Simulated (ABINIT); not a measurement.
**Beyond one shot: In2S3 (R-3c)**

Aim: iterate the self-energy on In2S3 (R-3c) and follow the gap from cycle to cycle.

Program: ABINIT 10.8.3. Level of theory: PBEsol and many-body steps on it, plane waves. Results are calculated unless marked as measured.

### Step 1. The starting structure

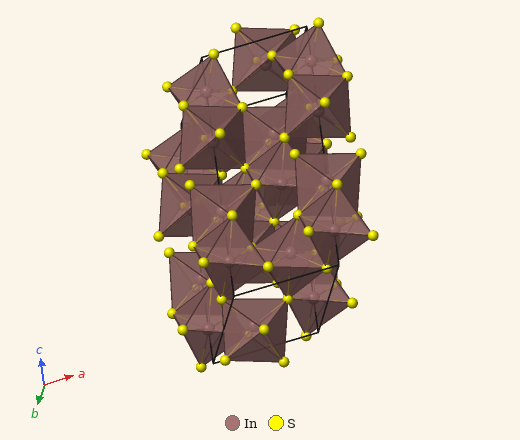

The starting structure, seen from a free direction (indium brown, sulfur yellow). This picture shows the conventional cell, with its axes. Some periodic images of atoms are drawn too.

The cell and positions come from the Crystallography Open Database and are kept as given unless a step says otherwise.

### Step 2. Empty states on the mesh, 2×2×2 mesh, 163 bands

This step: ABINIT 10.8.3; DFT, PBEsol, plane waves, norm-conserving pseudopotentials.

The sums over transitions need many empty states on a uniform mesh; this step solves for them.

File run.abi:

```
acell 3*1.0 Angstrom
rprim 
  3.280500000020 1.893997558088 5.856666666700
  -3.280500000020 1.893997558088 5.856666666700
  0.000000000000 -3.787995116177 5.856666666700
ntypat 2
znucl 49 16
natom 10
typat 1 1 1 1 2 2 2 2 2 2
xred 
  0.355000000000 0.355000000000 0.355000000000
  0.145000000000 0.145000000000 0.145000000000
  0.645000000000 0.645000000000 0.645000000000
  0.855000000000 0.855000000000 0.855000000000
  0.560000000000 0.940000000000 0.250000000000
  0.250000000000 0.560000000000 0.940000000000
  0.940000000000 0.250000000000 0.560000000000
  0.440000000000 0.060000000000 0.750000000000
  0.750000000000 0.440000000000 0.060000000000
  0.060000000000 0.750000000000 0.440000000000
pp_dirpath "pseudos"
pseudos "In.upf, S.upf"
ecut 33
ngkpt 2 2 2
nshiftk 1
shiftk 0 0 0
kptopt 1
chksymbreak 0
iscf -2
irdden 1
istwfk *1
nband 163
nbdbuf 14
tolwfr 1e-09
nstep 60
prtvol 0
indata_prefix "in"
outdata_prefix "out"
tmpdata_prefix "tmp"
```

The run is started by

```sh
$ OMP_NUM_THREADS=1 mpirun -n 4 abinit run.abi > log
```

Numbers of over 12 decimals in the logs are rounded to 6 here.

The program printed:

```text
.Version 10.8.3 of ABINIT. v10.8.2 released Aug 2026.

 Symmetries : space group R-3 c (#167); Bravais hR (rhombohedral)
[... echo of the input left out ...]
== DATASET  1 ==================================================================
-   mpi_nproc: 4, omp_nthreads: 1 (-1 if OMP is not activated)

--- !DatasetInfo
iteration_state: {dtset: 1, }
dimensions: {natom: 10, nkpt: 4, mband: 163, nsppol: 1, nspinor: 1, nspden: 1, mpw: 13350, }
cutoff_energies: {ecut:  33.0, pawecutdg:  -1.0, }
[...]
1.12792    1.14293    1.14293    1.15257    1.15257    1.17130    1.18304    1.19999
   1.19999    1.20309    1.20310    1.20752    1.20983    1.20985    1.21817    1.21819
   1.23930    1.24023    1.24428
 prteigrs : prtvol=0 or 1, do not print more k-points.

== END DATASET(S) ==============================================================
================================================================================

 -outvars: echo values of variables after computation  --------
            nband         163
             nkpt           4
          spgroup         167
 [... the other variables as echoed above ...]

 Calculation completed.
```

Elapsed: 3.6 min, on 4 MPI ranks of Intel Xeon Platinum 8259CL at 2.50GHz (Skylake/Cascade Lake), shared host; peak memory 0.58 GiB; 14 min of CPU time.

This step gave:

```
gap                                                           : 0.6218 eV
k of the valence top                                          : 0.5, 0, 0
k of the conduction bottom                                    : 0, 0, 0
least direct gap                                              : 0.6974 eV
k points computed                                             : 4
lowest point of the top converged band, above the valence top : 26.23 eV
```

On this mesh the gap is 0.622 eV.

The density comes from a self-consistent run that is not shown.

### Step 3. Screening, 2×2×2 mesh, 149 bands, screening to 87.1 eV

The RPA dielectric matrix is built and inverted for each q.

This step: RPA screening on PBEsol, plane waves, norm-conserving pseudopotentials.

Changes to run.abi since step 2:

```diff
@@ -28,10 +28,11 @@
 chksymbreak 0
-iscf -2
-irdden 1
 istwfk *1
-nband 163
-nbdbuf 14
-tolwfr 1e-09
-nstep 60
-prtvol 0
+occopt 1
+irdwfk 1
+optdriver 3
+nband 149
+ecuteps 3.2
+inclvkb 2
+awtr 1
+symchi 1
 indata_prefix "in"
```

The program printed:

```text
.Version 10.8.3 of ABINIT. v10.8.2 released Aug 2026.

 Symmetries : space group R-3 c (#167); Bravais hR (rhombohedral)
[... echo of the input left out ...]
== DATASET  1 ==================================================================
-   mpi_nproc: 4, omp_nthreads: 1 (-1 if OMP is not activated)

--- !DatasetInfo
iteration_state: {dtset: 1, }
dimensions: {natom: 10, nkpt: 4, mband: 149, nsppol: 1, nspinor: 1, nspden: 1, mpw: 13350, }
cutoff_energies: {ecut:  33.0, pawecutdg:  -1.0, }
electrons: {nelect:   1.20000000E+02, charge:   0.00000000E+00, occopt:   1.00000000E+00, tsmear:   1.00000000E-02, }

 SCREENING: Calculation of the susceptibility and dielectric matrices

 Based on a program developped by R.W. Godby, V. Olevano, G. Onida, and L. Reining.
 Incorporated in ABINIT by V. Olevano, G.-M. Rignanese, and M. Torrent.
.Using double precision arithmetic ; gwpc =  8

[... cell and pseudopotentials left out ...]
--------------------------------------------------------------------------------

 ==== K-mesh for the wavefunctions ====
 Number of points in the irreducible wedge :     4
[... list of points left out ...]
 Together with 12 symmetry operations and time-reversal symmetry
 yields     8 points in the full Brillouin Zone.

 ==== Q-mesh for the screening function ====
 Number of points in the irreducible wedge :     4
[... list of points left out ...]
 Together with 12 symmetry operations and time-reversal symmetry
 yields     8 points in the full Brillouin Zone.

 setmesh: FFT mesh size selected  =    48x   48x   48
          total number of points  =       110592

 vcoul_init : cutoff-mode = AUXILIARY_FUNCTION
 q-points for optical limit:   1
     1)      0.000010    0.000020    0.000030

- screening: taking advantage of time-reversal symmetry
- Maximum band index for partially occupied states nbvw = 60
- Remaining bands to be divided among processors   nbcw = 89
- Number of bands treated by each node ~22

 Number of electrons calculated from density =  120.0000; Expected =  120.0000
 average of density, n =  0.081445
 r_s =    1.4311
 omega_plasma =   27.5288 [eV]

 calculating chi0 at frequencies [eV] :
  1    0.000000E+00    0.000000E+00
  2    0.000000E+00    2.752880E+01

--------------------------------------------------------------------------------
  q-point number  1        q = ( 0.000000, 0.000000, 0.000000) [r.l.u.]
--------------------------------------------------------------------------------
[... chi0 elements left out ...]
 For q-point:  0.000010 0.000020 0.000030
  dielectric constant =  41.1693
  dielectric constant without local fields =  43.5350

  Average fulfillment of the sum rule on Im[epsilon] for q-point    1 :     31.65  [%]
[... wings left out ...]
  q-point number  2        q = ( 0.500000, 0.000000, 0.000000) [r.l.u.]
--------------------------------------------------------------------------------
[... chi0 elements left out ...]
  Average fulfillment of the sum rule on Im[epsilon] for q-point    2 :     35.54  [%]

 [... 2 further q-points ...]
```

The job ended after 4.8 min (4 MPI ranks; peak memory 3.5 GiB).

Numbers from this step:

| Item | Value |
| --- | --- |
| ε∞ with local fields, on this mesh, along the program's q direction | 41.17 |
| the same without local fields | 43.53 |
| plasma frequency | 27.53 eV |
| plane waves in the screening matrix | 405 |

Local fields lower ε∞ by 5 %. On a Γ-centred mesh this coarse the value itself is usually too large, while a short band sum pulls it down.

### Step 4. G0W0

The self-energy is evaluated for the states that the input lists, and the levels follow from it, in one-shot runs by the linearised quasiparticle equation.

This step: G0W0 on PBEsol, plane waves, norm-conserving pseudopotentials.

Changes to run.abi since step 3:

```diff
@@ -31,8 +31,17 @@
 irdwfk 1
-optdriver 3
+optdriver 4
 nband 149
+gwcalctyp 0
+ecutsigx 33
+symsigma 1
+nkptgw 2
+kptgw 
+  0.5000000000 0.0000000000 0.0000000000
+  0.0000000000 0.0000000000 0.0000000000
+bdgw 
+  59 62
+  59 62
 ecuteps 3.2
-inclvkb 2
-awtr 1
-symchi 1
+irdscr 1
+ppmodel 1
 indata_prefix "in"
```

The program printed:

```text
.Version 10.8.3 of ABINIT. v10.8.2 released Aug 2026.

 Symmetries : space group R-3 c (#167); Bravais hR (rhombohedral)
[... echo of the input left out ...]
== DATASET  1 ==================================================================
-   mpi_nproc: 4, omp_nthreads: 1 (-1 if OMP is not activated)

--- !DatasetInfo
iteration_state: {dtset: 1, }
dimensions: {natom: 10, nkpt: 4, mband: 149, nsppol: 1, nspinor: 1, nspden: 1, mpw: 13350, }
cutoff_energies: {ecut:  33.0, pawecutdg:  -1.0, }
electrons: {nelect:   1.20000000E+02, charge:   0.00000000E+00, occopt:   1.00000000E+00, tsmear:   1.00000000E-02, }

 SIGMA: Calculation of the GW corrections

 Based on a program developped by R.W. Godby, V. Olevano, G. Onida, and L. Reining.
 Incorporated in ABINIT by V. Olevano, G.-M. Rignanese, and M. Torrent.
.Using double precision arithmetic ; gwpc =  8

[... cell and pseudopotentials left out ...]
--------------------------------------------------------------------------------

 ==== K-mesh for the wavefunctions ====
 Number of points in the irreducible wedge :     4
[... list of points left out ...]
 Together with 12 symmetry operations and time-reversal symmetry
 yields     8 points in the full Brillouin Zone.

 ==== Q-mesh for screening function ====
 Number of points in the irreducible wedge :     4
[... list of points left out ...]
 Together with 12 symmetry operations and time-reversal symmetry
 yields     8 points in the full Brillouin Zone.

 vcoul_init : cutoff-mode = AUXILIARY_FUNCTION
 q-points for optical limit:   1
     1)      0.000010    0.000020    0.000030
 setmesh: FFT mesh size selected  =    72x   72x   72
          total number of points  =       373248

 Number of electrons calculated from density =  120.0000; Expected =  120.0000
 average of density, n =  0.081445
 r_s =    1.4311
 omega_plasma =   27.5288 [eV]

 === KS Band Gaps ===
  >>>> For spin  1
   Minimum direct gap =   0.6976 [eV], located at k-point      :   0.0000  0.0000  0.0000
   Fundamental gap    =   0.6219 [eV], Top of valence bands at :   0.5000  0.0000  0.0000
                                       Bottom of conduction at :   0.0000  0.0000  0.0000
 SIGMA fundamental parameters:
 PLASMON POLE MODEL  1
 number of plane-waves for SigmaX                13277
 number of plane-waves for SigmaC and W            405
 number of plane-waves for wavefunctions         13277
 number of bands                                   149
 number of independent spin polarizations            1
 number of spinorial components                      1
 number of k-points in IBZ                           4
 number of q-points in IBZ                           4
 number of symmetry operations                      12
 number of k-points in BZ                            8
 number of q-points in BZ                            8
 number of frequencies for dSigma/dE                 9
 frequency step for dSigma/dE [eV]                0.25
 number of omega for Sigma on real axis              0
 max omega for Sigma on real axis  [eV]           0.00
 zcut for avoiding poles [eV]                     0.10

 EPSILON^-1 parameters (SCR file):
 dimension of the eps^-1 matrix on file            405
 dimension of the eps^-1 matrix used               405
 number of plane-waves for wavefunctions         13277
 number of bands                                   149
 number of q-points in IBZ                           4
 number of frequencies                               2
 number of real frequencies                          1
 number of imag frequencies                          1

 matrix elements of self-energy operator (all in [eV])

 Perturbative Calculation

--- !SelfEnergy_ee
iteration_state: {dtset: 1, }
kpoint     : [   0.500,    0.000,    0.000, ]
spin       : 1
KS_gap     :    2.403
QP_gap     :    3.271
Delta_QP_KS:    0.868
data: !SigmaeeData |
     Band     E0 <VxcDFT>   SigX SigC(E0)      Z dSigC/dE  Sig(E)    E-E0       E
       59   4.609 -13.432 -15.824   2.717   0.770  -0.298 -13.182   0.250   4.859
       60   4.609 -13.432 -15.824   2.717   0.770  -0.298 -13.182   0.250   4.859
       61   7.012 -12.716  -8.745  -2.572   0.799  -0.251 -11.598   1.118   8.130
       62   7.012 -12.716  -8.745  -2.572   0.799  -0.251 -11.598   1.118   8.130

--- !SelfEnergy_ee
iteration_state: {dtset: 1, }
kpoint     : [   0.000,    0.000,    0.000, ]
spin       : 1
KS_gap     :    0.698
QP_gap     :    1.762
Delta_QP_KS:    1.065
data: !SigmaeeData |
     Band     E0 <VxcDFT>   SigX SigC(E0)      Z dSigC/dE  Sig(E)    E-E0       E
       59   4.533 -13.218 -15.668   2.762   0.769  -0.300 -12.978   0.240   4.774
       60   4.533 -13.218 -15.668   2.762   0.769  -0.300 -12.978   0.240   4.774
       61   5.231 -13.694  -9.497  -2.576   0.805  -0.242 -12.389   1.305   6.536
       62   6.999 -12.982  -9.267  -2.357   0.793  -0.261 -11.905   1.077   8.076

== END DATASET(S) ==============================================================
================================================================================

 -outvars: echo values of variables after computation  --------
           etotal      0.0000000000E+00
            nband         149
             nkpt           4
          spgroup         167
 [... the other variables as echoed above ...]

 Calculation completed.
```

Elapsed: 35 s, on 4 MPI ranks; peak memory 2.5 GiB; 2.3 min of CPU time.

This step gave:

| Quantity | Value |
| --- | --- |
| G0W0 gap on the points computed | 1.677 eV |
| starting gap on the mesh | 0.6218 eV |
| k of the valence top | 0.5, 0, 0 |
| k of the conduction bottom | 0, 0, 0 |
| Z at the valence top | 0.77 |
| Z at the conduction bottom | 0.805 |
| least direct G0W0 gap on the computed points | 1.762 eV |

The gap on the mesh goes from 0.62 eV to 1.68 eV, a correction of +1.06 eV.

### Step 5. Self-consistent COHSEX, cycle 1

This step: self-consistent COHSEX on PBEsol, plane waves, norm-conserving pseudopotentials.

Changes to run.abi since step 4:

```diff
@@ -33,15 +33,19 @@
 nband 149
-gwcalctyp 0
+gwcalctyp 27
 ecutsigx 33
-symsigma 1
-nkptgw 2
+symsigma 0
+nkptgw 4
 kptgw 
+  0.0000000000 0.0000000000 0.0000000000
   0.5000000000 0.0000000000 0.0000000000
-  0.0000000000 0.0000000000 0.0000000000
+  0.5000000000 0.5000000000 0.0000000000
+  0.5000000000 0.5000000000 0.5000000000
 bdgw 
-  59 62
-  59 62
+  43 70
+  43 70
+  43 70
+  43 70
 ecuteps 3.2
 irdscr 1
-ppmodel 1
+rhoqpmix 0.3
 indata_prefix "in"
```

The program printed:

```text
.Version 10.8.3 of ABINIT. v10.8.2 released Aug 2026.

 Symmetries : space group R-3 c (#167); Bravais hR (rhombohedral)
[... echo of the input left out ...]
== DATASET  1 ==================================================================
-   mpi_nproc: 4, omp_nthreads: 1 (-1 if OMP is not activated)

--- !DatasetInfo
iteration_state: {dtset: 1, }
dimensions: {natom: 10, nkpt: 4, mband: 149, nsppol: 1, nspinor: 1, nspden: 1, mpw: 13350, }
cutoff_energies: {ecut:  33.0, pawecutdg:  -1.0, }
electrons: {nelect:   1.20000000E+02, charge:   0.00000000E+00, occopt:   1.00000000E+00, tsmear:   1.00000000E-02, }

 SIGMA: Calculation of the GW corrections

 Based on a program developped by R.W. Godby, V. Olevano, G. Onida, and L. Reining.
 Incorporated in ABINIT by V. Olevano, G.-M. Rignanese, and M. Torrent.
.Using double precision arithmetic ; gwpc =  8

[... cell and pseudopotentials left out ...]
--------------------------------------------------------------------------------

 ==== K-mesh for the wavefunctions ====
 Number of points in the irreducible wedge :     4
[... list of points left out ...]
 Together with 12 symmetry operations and time-reversal symmetry
 yields     8 points in the full Brillouin Zone.

 ==== Q-mesh for screening function ====
 Number of points in the irreducible wedge :     4
[... list of points left out ...]
 Together with 12 symmetry operations and time-reversal symmetry
 yields     8 points in the full Brillouin Zone.

 vcoul_init : cutoff-mode = AUXILIARY_FUNCTION
 q-points for optical limit:   1
     1)      0.000010    0.000020    0.000030
 setmesh: FFT mesh size selected  =    72x   72x   72
          total number of points  =       373248

 Number of electrons calculated from density =  120.0000; Expected =  120.0000
[...]
--- !SelfEnergy_ee
iteration_state: {dtset: 1, }
kpoint     : [   0.500,    0.500,    0.000, ]
spin       : 1
KS_gap     :    2.759
QP_gap     :    4.030
Delta_QP_KS:    1.271
data: !SigmaeeData |
     Band     E_DFT   <VxcDFT>   E(N-1)  <Hhartree>   SigX  SigC[E(N-1)]    Z     dSigC/dE  Sig[E(N)]  DeltaE  E(N)_pert E(N)_diago
[...]
--- !SelfEnergy_ee
iteration_state: {dtset: 1, }
kpoint     : [   0.500,    0.500,    0.500, ]
spin       : 1
KS_gap     :    2.360
QP_gap     :    3.722
Delta_QP_KS:    1.362
data: !SigmaeeData |
     Band     E_DFT   <VxcDFT>   E(N-1)  <Hhartree>   SigX  SigC[E(N-1)]    Z     dSigC/dE  Sig[E(N)]  DeltaE  E(N)_pert E(N)_diago
[...]
69    10.860   -12.082    10.860    22.942    -6.936    -5.337     1.000     0.000   -12.274    -0.192    10.668    10.676
       70    10.860   -12.082    10.860    22.942    -6.937    -5.337     1.000     0.000   -12.273    -0.192    10.669    10.676

 New Fermi energy :        1.467278E-01 Ha ,    3.992668E+00 eV

 === QP Band Gaps ===
  >>>> For spin  1
   Minimum direct gap =   2.2362 [eV], located at k-point      :   0.0000  0.0000  0.0000
   Fundamental gap    =   2.1324 [eV], Top of valence bands at :   0.5000  0.0000  0.0000
                                       Bottom of conduction at :   0.0000  0.0000  0.0000

 writing QP data on file : out_QPS

 Convergence of QP corrections
 >>>>> For spin  1 <<<<<
.  kptgw no:  1; Maximum DeltaE = ( -13.449   0.000) for band index:  5
.  kptgw no:  2; Maximum DeltaE = ( -15.215   0.000) for band index:  1
.  kptgw no:  3; Maximum DeltaE = (  -0.358   0.000) for band index:  7
.  kptgw no:  4; Maximum DeltaE = (  -0.253   0.000) for band index:  8

== END DATASET(S) ==============================================================
================================================================================

 -outvars: echo values of variables after computation  --------
           etotal      0.0000000000E+00
            nband         149
             nkpt           4
          spgroup         167
 [... the other variables as echoed above ...]

 Calculation completed.
```

Wall time 5.2 min (4 MPI ranks); peak memory 5 GiB.

This step gave:

```yaml
quasiparticle_gap_on_the_mesh: 2.133 eV
gap_of_the_density_functional_on_the_mesh: 0.6218 eV
k_of_the_valence_top: 0.5, 0, 0
k_of_the_conduction_bottom: 0, 0, 0
z_at_the_valence_top: 1
z_at_the_conduction_bottom: 1
least_direct_quasiparticle_gap_on_the_computed_points: 2.236 eV
```

Against G0W0 in ABINIT (2×2×2 mesh, 149 bands, screening to 87.1 eV, Godby-Needs plasmon pole), the gap moves by +0.456 eV.

(Continued in part 2 of 4.)

[Paths, hosts, dates, memory and timing lines, banners, echoed tables and standing remarks are left out of the program output.]

[Logs are printed without paths, hosts, clocks, repeated set-up lines and the standing remarks that a program may print on its own settings, such as how far it seeks lower states.]

[Runs of the session that timed out or met a known fault of the program may be left out.]

[Hosts, paths, dates, database ids (printed as entryN), source tags and the programs' standing remarks are cut or masked in the printed files.]

[G0W0 gaps are taken among the corrected bands and points alone; a level outside them can change the order at an edge.]

[Where the unnamed code stands beside ABINIT at settings called matched, ABINIT's density can come from a denser mesh and the files from another edition; pairs whose starting gaps differed by over 0.03 eV were left out, so agreement reads better than it is.]
